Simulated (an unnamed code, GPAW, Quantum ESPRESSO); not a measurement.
# Monolayer T-SnO2: surface electronic structure, part 3 of 8

How far below the vacuum do the levels of monolayer T-SnO2 lie, and where along the normal do they sit? Spin–orbit coupling is left out of the bands unless a step names it.

unnamed code, Quantum ESPRESSO 7.5 and GPAW 26.7.0; DFT, LDA, plane-wave PAW, default files, scalar-relativistic (the session's first sound run).

So far, gap on the k-mesh (eV): step 2 (the crystal that the slab is cut from) 1.96.

**5. The same cell in Quantum ESPRESSO**

This step: DFT, LDA, plane waves, ultrasoft GBRV pseudopotentials, scalar-relativistic (Quantum ESPRESSO 7.5).

The main run's cell is run in Quantum ESPRESSO, with other potentials, to see which digits hang on the program.

scf.in reads:

```
&control
  calculation = 'scf'
  prefix = 'pes'
  outdir = './tmp'
  pseudo_dir = './pp'
  tprnfor = .true.
/
&system
  ibrav = 0
  nat = 3
  ntyp = 2
  ecutwfc = 40.0
  ecutrho = 200.0
  occupations = 'smearing'
  nbnd = 21
  smearing = 'fd'
  degauss = 0.00147
/
&electrons
  conv_thr = 3e-09
  mixing_beta = 0.3
  electron_maxstep = 120
  mixing_mode = 'local-TF'
/
ATOMIC_SPECIES
O 15.9990 o_lda_v1.2.uspp.F.UPF
Sn 118.7100 sn_lda_v1.4.uspp.F.UPF
CELL_PARAMETERS angstrom
 3.230575617 -0.000000000 0.000000000
 -1.615287808 2.797760553 0.000000000
 0.000000000 0.000000000 17.031603851
ATOMIC_POSITIONS crystal
O 0.333333333 0.666666667 0.556379506
Sn -0.000000000 -0.000000000 0.500000000
O 0.666666667 0.333333333 0.443620494
K_POINTS automatic
12 12 1 0 0 0
```

On the command line:

```bash
$ OMP_NUM_THREADS=1 mpirun -n 8 pw.x -nk 8 -in scf.in > scf.out
```

Log:

```text
Program PWSCF v.7.5 starts

     This program is part of the open-source Quantum ESPRESSO suite
     for quantum simulation of materials; please cite
         "P. Giannozzi et al., J. Phys.:Condens. Matter 21 395502 (2009);
         "P. Giannozzi et al., J. Phys.:Condens. Matter 29 465901 (2017);
         "P. Giannozzi et al., J. Chem. Phys. 152 154105 (2020);
          URL
     in publications or presentations arising from this work. More details at

     Parallel version (MPI & OpenMP), running on       8 processor cores
     Number of MPI processes:                 8
     Threads/MPI process:                     1

     MPI processes distributed on     1 nodes
     273935 MiB available memory on the printing compute node when the environment starts

     Current dimensions of program PWSCF are:
     Max number of different atomic species (ntypx) = 10
     Max number of k-points (npk) =  40000
     Max angular momentum in pseudopotentials (lmaxx) =  4
     Message from routine setup:
     using ibrav=0 with symmetry is DISCOURAGED, use correct ibrav instead

     K-points division:     npool     =       8
     Subspace diagonalization in iterative solution of the eigenvalue problem:
     a serial algorithm will be used

     G-vector sticks info
     --------------------
     sticks:   dense  smooth     PW     G-vecs:    dense   smooth      PW
     Sum         511     421    121                49651    35613    6035

     Using Slab Decomposition

     bravais-lattice index     =            0
     lattice parameter (alat)  =       6.1049  a.u.
     unit-cell volume          =    1038.8255 (a.u.)^3
     number of atoms/cell      =            3
     number of atomic types    =            2
     number of electrons       =        26.00
     number of Kohn-Sham states=           21
     kinetic-energy cutoff     =      40.0000  Ry
     charge density cutoff     =     200.0000  Ry
     scf convergence threshold =      3.0E-09
     mixing beta               =       0.3000
     number of iterations used =            8  local-TF  mixing
     Exchange-correlation=  SLA  PZ   NOGX NOGC
                           (   1   1   0   0   0   0   0)

     celldm(1)=   6.104903  celldm(2)=   0.000000  celldm(3)=   0.000000
     celldm(4)=   0.000000  celldm(5)=   0.000000  celldm(6)=   0.000000

     crystal axes: (cart. coord. in units of alat)
               a(1) = (   1.000000  -0.000000   0.000000 )
               a(2) = (  -0.500000   0.866025   0.000000 )
               a(3) = (   0.000000   0.000000   5.272003 )

     reciprocal axes: (cart. coord. in units 2 pi/alat)
               b(1) = (  1.000000  0.577350 -0.000000 )
               b(2) = (  0.000000  1.154701 -0.000000 )
               b(3) = ( -0.000000 -0.000000  0.189681 )

     PseudoPot. # 1 for O  read from file:
     ./pp/o_lda_v1.2.uspp.F.UPF
     Pseudo is Ultrasoft + core correction, Zval =  6.0
     Generated by new atomic code, or converted to UPF format
     Using radial grid of  737 points,  5 beta functions with:
                l(1) =   0
                l(2) =   0
                l(3) =   1
                l(4) =   1
                l(5) =   2
     Q(r) pseudized with  8 coefficients,  rinner =    0.900   0.900   0.900
                                                       0.900   0.900

     PseudoPot. # 2 for Sn read from file:
     ./pp/sn_lda_v1.4.uspp.F.UPF
     Pseudo is Ultrasoft + core correction, Zval = 14.0
     Generated by new atomic code, or converted to UPF format
     Using radial grid of  891 points,  6 beta functions with:
                l(1) =   0
                l(2) =   0
                l(3) =   1
                l(4) =   1
                l(5) =   2
                l(6) =   2
     Q(r) pseudized with  8 coefficients,  rinner =    1.350   1.350   1.350
                                                       1.350   1.350

     atomic species   valence    mass     pseudopotential
     O                 6.00    15.99900     O ( 1.00)
     Sn               14.00   118.71000     Sn( 1.00)

     12 Sym. Ops., with inversion, found

   Cartesian axes

     site n.     atom                  positions (alat units)
         1        O      tau(   1) = (  -0.0000000   0.5773503   2.9332343  )
         2        Sn     tau(   2) = (   0.0000000   0.0000000   2.6360014  )
         3        O      tau(   3) = (   0.5000000   0.2886751   2.3387685  )

     number of k points=    19  Fermi-Dirac smearing, width (Ry)=  0.0015
                       cart. coord. in units 2pi/alat
        k(    1) = (   0.0000000   0.0000000   0.0000000), wk =   0.0138889
        k(    2) = (   0.0000000   0.0962250   0.0000000), wk =   0.0833333
        k(    3) = (   0.0000000   0.1924501   0.0000000), wk =   0.0833333
        k(    4) = (   0.0000000   0.2886751   0.0000000), wk =   0.0833333
        k(    5) = (   0.0000000   0.3849002   0.0000000), wk =   0.0833333
        k(    6) = (   0.0000000   0.4811252   0.0000000), wk =   0.0833333
        k(    7) = (   0.0000000  -0.5773503   0.0000000), wk =   0.0416667
        k(    8) = (   0.0833333   0.1443376   0.0000000), wk =   0.0833333
        k(    9) = (   0.0833333   0.2405626   0.0000000), wk =   0.1666667
        k(   10) = (   0.0833333   0.3367877   0.0000000), wk =   0.1666667
        k(   11) = (   0.0833333   0.4330127   0.0000000), wk =   0.1666667
        k(   12) = (   0.0833333   0.5292377   0.0000000), wk =   0.1666667
        k(   13) = (   0.1666667   0.2886751   0.0000000), wk =   0.0833333
        k(   14) = (   0.1666667   0.3849002   0.0000000), wk =   0.1666667
        k(   15) = (   0.1666667   0.4811252   0.0000000), wk =   0.1666667
        k(   16) = (   0.1666667   0.5773503   0.0000000), wk =   0.0833333
        k(   17) = (   0.2500000   0.4330127   0.0000000), wk =   0.0833333
        k(   18) = (   0.2500000   0.5292377   0.0000000), wk =   0.1666667
        k(   19) = (   0.3333333   0.5773503   0.0000000), wk =   0.0277778

     Dense  grid:    49651 G-vectors     FFT dimensions: (  27,  27, 150)

     Smooth grid:    35613 G-vectors     FFT dimensions: (  25,  25, 135)

     Initial potential from superposition of free atoms

     starting charge      25.0000, renormalised to      26.0000

     negative rho (up, down):  2.479E-04 0.000E+00
     Starting wfcs are   17 randomized atomic wfcs +    4 random wfcs

     Self-consistent Calculation

[...]
Davidson diagonalization with overlap
     ethr =  1.58E-06,  avg # of iterations =  9.3

     negative rho (up, down):  3.790E-04 0.000E+00

     total energy              =    -223.49844274 Ry
     estimated scf accuracy    <       0.00002917 Ry

     iteration # 13     ecut=    40.00 Ry     beta= 0.30
     Davidson diagonalization with overlap
     ethr =  1.12E-07,  avg # of iterations =  5.2

     negative rho (up, down):  4.679E-04 0.000E+00

     total energy              =    -223.49844530 Ry
     estimated scf accuracy    <       0.00000675 Ry

     iteration # 14     ecut=    40.00 Ry     beta= 0.30
     Davidson diagonalization with overlap
     ethr =  2.60E-08,  avg # of iterations =  2.2

     negative rho (up, down):  2.273E-04 0.000E+00

     total energy              =    -223.49844715 Ry
     estimated scf accuracy    <       0.00000324 Ry

     iteration # 15     ecut=    40.00 Ry     beta= 0.30
     Davidson diagonalization with overlap
     ethr =  1.24E-08,  avg # of iterations =  2.6

     negative rho (up, down):  2.263E-04 0.000E+00

     total energy              =    -223.49844773 Ry
     estimated scf accuracy    <       0.00000006 Ry

     iteration # 16     ecut=    40.00 Ry     beta= 0.30
     Davidson diagonalization with overlap
     ethr =  2.46E-10,  avg # of iterations =  3.3

     negative rho (up, down):  2.222E-04 0.000E+00

     total energy              =    -223.49844776 Ry
     estimated scf accuracy    <          8.0E-09 Ry

     iteration # 17     ecut=    40.00 Ry     beta= 0.30
     Davidson diagonalization with overlap
     ethr =  3.08E-11,  avg # of iterations =  3.5

     negative rho (up, down):  2.168E-04 0.000E+00

     total energy              =    -223.49844777 Ry
     estimated scf accuracy    <          5.0E-09 Ry

     iteration # 18     ecut=    40.00 Ry     beta= 0.30
     Davidson diagonalization with overlap
     ethr =  1.92E-11,  avg # of iterations =  2.0

     negative rho (up, down):  2.182E-04 0.000E+00

     End of self-consistent calculation

          k = 0.0000 0.0000 0.0000 (  4433 PWs)   bands (ev):

   -24.3305 -24.0520 -24.0520 -23.8285 -23.8285 -22.1621 -20.2336  -7.7897
    -5.8085  -5.8085  -5.3464  -5.3464  -5.1807  -1.9543   1.1994   3.5419
     3.7934   4.4950   5.6438   6.5996   7.0606

          k = 0.0000 0.0962 0.0000 (  4417 PWs)   bands (ev):

   -24.2978 -24.1094 -24.0365 -23.8429 -23.8286 -22.1170 -20.1223  -7.9771
    -6.1956  -6.0336  -5.5762  -5.2249  -4.9119  -1.5884   1.4160   3.6535
     3.9325   4.5648   5.7749   6.1945   7.2817

          k = 0.0000 0.1925 0.0000 (  4401 PWs)   bands (ev):

   -24.3158 -24.1612 -23.9982 -23.8691 -23.8246 -21.9738 -19.8401  -8.5617
    -6.8910  -6.4583  -5.7312  -5.0744  -4.7383  -0.7662   1.9228   3.9447
     4.3483   4.7117   5.7766   6.1693   7.6426

          k = 0.0000 0.2887 0.0000 (  4427 PWs)   bands (ev):

   -24.5139 -24.0570 -23.9612 -23.8885 -23.8026 -21.7273 -19.5003  -9.3981
    -7.5653  -6.9146  -5.7672  -4.9747  -4.6531   0.0955   2.3767   4.2710
     4.9733   5.1123   5.9727   6.8230   8.0853

          k = 0.0000 0.3849 0.0000 (  4428 PWs)   bands (ev):

   -24.7031 -23.9893 -23.9460 -23.8695 -23.7575 -21.4082 -19.2168 -10.1945
    -8.1641  -7.3122  -5.7052  -4.9165  -4.6239   0.6858   2.6062   4.7927
     5.7387   6.0000   6.5562   7.7084   7.8588

          k = 0.0000 0.4811 0.0000 (  4452 PWs)   bands (ev):

   -24.8315 -23.9845 -23.9447 -23.8175 -23.7137 -21.1113 -19.0594 -10.7400
    -8.5935  -7.5812  -5.6188  -4.8867  -4.6316   0.9024   2.8018   5.4323
     6.4963   7.0383   7.3454   7.8239   8.7137

          k = 0.0000-0.5774 0.0000 (  4460 PWs)   bands (ev):

   -24.8766 -23.9875 -23.9455 -23.7954 -23.6962 -20.9843 -19.0177 -10.9308
    -8.7516  -7.6761  -5.5790  -4.8776  -4.6415   0.9361   2.8957   5.7314
     6.7235   7.8750   8.2140   8.4629   8.4802

          k = 0.0833 0.1443 0.0000 (  4418 PWs)   bands (ev):

   -24.2454 -24.2175 -24.0027 -23.8617 -23.8274 -22.0205 -19.9271  -8.3622
    -6.6970  -6.4138  -5.5304  -5.2290  -4.7667  -1.0020   1.7891   3.8550
     4.2114   4.6652   5.8300   6.0375   7.5367

          k = 0.0833 0.2406 0.0000 (  4411 PWs)   bands (ev):

[...]
4.7565   4.8607   5.8228   6.5613   7.5483

          k = 0.0833 0.3368 0.0000 (  4430 PWs)   bands (ev):

[...]
5.4161   5.6006   6.2986   7.3274   7.8039

          k = 0.0833 0.4330 0.0000 (  4446 PWs)   bands (ev):

[...]
6.2413   6.5910   6.9951   7.6579   8.1875

          k = 0.0833 0.5292 0.0000 (  4451 PWs)   bands (ev):

[...]
6.7318   7.5914   7.8521   8.1269   8.4943

          k = 0.1667 0.2887 0.0000 (  4408 PWs)   bands (ev):

[...]
5.3111   5.4433   6.2068   7.1939   7.6851

          k = 0.1667 0.3849 0.0000 (  4441 PWs)   bands (ev):

[...]
6.0830   6.3370   6.8553   7.4611   7.9746

          k = 0.1667 0.4811 0.0000 (  4450 PWs)   bands (ev):

[...]
6.7897   7.2637   7.4282   7.8013   8.3430

          k = 0.1667 0.5774 0.0000 (  4460 PWs)   bands (ev):

   -24.7614 -24.1436 -23.9474 -23.8059 -23.7701 -20.5557 -19.1864 -11.0412
    -8.4931  -8.0090  -6.2484  -4.8167  -4.5314   1.3950   3.8133   5.7353
     6.9034   7.5711   8.0003   8.4067   8.8355

          k = 0.2500 0.4330 0.0000 (  4450 PWs)   bands (ev):

   -24.6469 -24.2521 -23.9008 -23.8840 -23.7576 -20.6398 -19.2296 -10.8416
    -8.4966  -7.6906  -6.4605  -4.8960  -4.4744   1.4610   4.1874   4.9592
     6.8919   7.0678   7.2691   7.6718   8.3089

          k = 0.2500 0.5292 0.0000 (  4462 PWs)   bands (ev):

   -24.6389 -24.3196 -23.9016 -23.8419 -23.7926 -20.2266 -19.3728 -11.1127
    -8.3502  -8.0247  -6.7800  -4.7434  -4.5079   1.6734   4.5392   5.6279
     6.8357   7.4632   7.7881   8.6995   8.8234

          k = 0.3333 0.5774 0.0000 (  4482 PWs)   bands (ev):

   -24.4951 -24.4951 -23.8523 -23.8523 -23.8332 -19.7434 -19.7434 -11.2062
    -8.1425  -8.1425  -7.1182  -4.5960  -4.5960   1.8142   4.9222   6.1765
     6.1765   7.9583   8.0873   8.0873   9.8997

     the Fermi energy is    -3.0914 ev

!    total energy              =    -223.49844777 Ry
     estimated scf accuracy    <          3.6E-10 Ry
     smearing contrib. (-TS)   =       0.00000000 Ry
     internal energy E=F+TS    =    -223.49844777 Ry

     The total energy is F=E-TS. E is the sum of the following terms:
     one-electron contribution =   -1043.23439827 Ry
     hartree contribution      =     529.22201206 Ry
     xc contribution           =     -56.93723481 Ry
     ewald contribution        =     347.45117325 Ry

     convergence has been achieved in  18 iterations

     negative rho (up, down):  2.182E-04 0.000E+00

     Forces acting on atoms (cartesian axes, Ry/au):

     atom    1 type  1   force =     0.00000000    0.00000000    0.00272645
     atom    2 type  2   force =     0.00000000    0.00000000    0.00000000
     atom    3 type  1   force =     0.00000000    0.00000000   -0.00272645

     Total force =     0.003856     Total SCF correction =     0.000012

     XML data file, charge density, pseudopotentials, collected wavefunctions

     Called by init_run:

     Called by electrons:

     Called by c_bands:

     Called by *egterg:

     Called by h_psi:

     General routines

     Parallel routines

=------------------------------------------------------------------------------=
   JOB DONE.
=------------------------------------------------------------------------------=
```

Numbers from this step:

```yaml
free_energy: -3040.8513 eV
fermi_energy: -3.091 eV
gap_on_the_k_mesh: 2.520 eV
```

**6. Quantum ESPRESSO: planar potential**

pp.x writes the bare plus Hartree potential and average.x takes its planar mean, whose flat part in the vacuum is the vacuum level.

pp.in reads:

```
&inputpp
  prefix = 'pes'
  outdir = './tmp'
  filplot = 'v.dat'
  plot_num = 11
/
```

average.in reads:

```
1
v.dat
1.0
400
3
3.779
```

On the command line:

```bash
$ OMP_NUM_THREADS=1 pp.x -in pp.in > pp.out
$ OMP_NUM_THREADS=1 average.x < average.in > average.out
```

Log:

```text
[banner, memory and clock lines left out]
Program POST-PROC v.7.5 starts

          URL

     ./tmp/pes.save/

     IMPORTANT: XC functional enforced from input :
     Exchange-correlation= PZ
                           (   1   1   0   0   0   0   0)
     Any further DFT definition will be discarded
     Please, verify this is what you really want

     G-vector sticks info

     negative rho (up, down):  2.182E-04 0.000E+00

     Calling punch_plot, plot_num =  11
     Writing data to file  v.dat
     Message from routine chdens:
     namelist plot not found or invalid, exiting
```

Numbers from this step:

```yaml
ionisation_potential_upper_face: 8.473 eV
upper_vacuum_level_less_the_lowest_empty_level_kohn_sham_affinity: 5.953 eV
ionisation_potential_lower_face: 8.473 eV
```

From the valence-band maximum. Table of planar mean, electrostatic potential by z:

```
z (Å)  planar mean, electrostatic potential (eV)
    0                                       8.47
    2                                       8.47
    4                                       8.47
    6                                       8.37
    8                                      -10.9
   10                                       4.30
   12                                       8.47
   14                                       8.47
   16                                       8.47
```

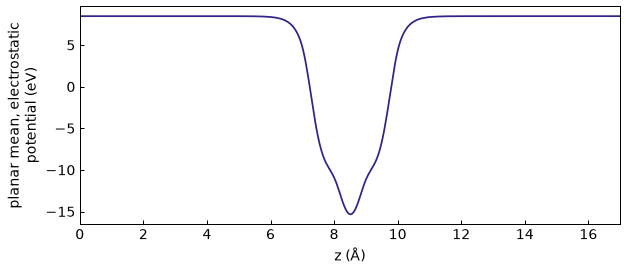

Planar mean, electrostatic potential against z.

(Part 3 of 8 ends here.)

[Logs are printed without paths, hosts, clocks, repeated set-up lines and the standing remarks that a program may print on its own settings, such as how far it seeks lower states.]

[Hosts, paths, dates, database ids (printed as entryN), source tags and the programs' standing remarks are cut or masked in the printed files.]

[Maps of the electrostatic potential energy from the unnamed code leave out the sawtooth potential of an applied field or a dipole correction, so their vacuum need not be flat; work functions include it.]
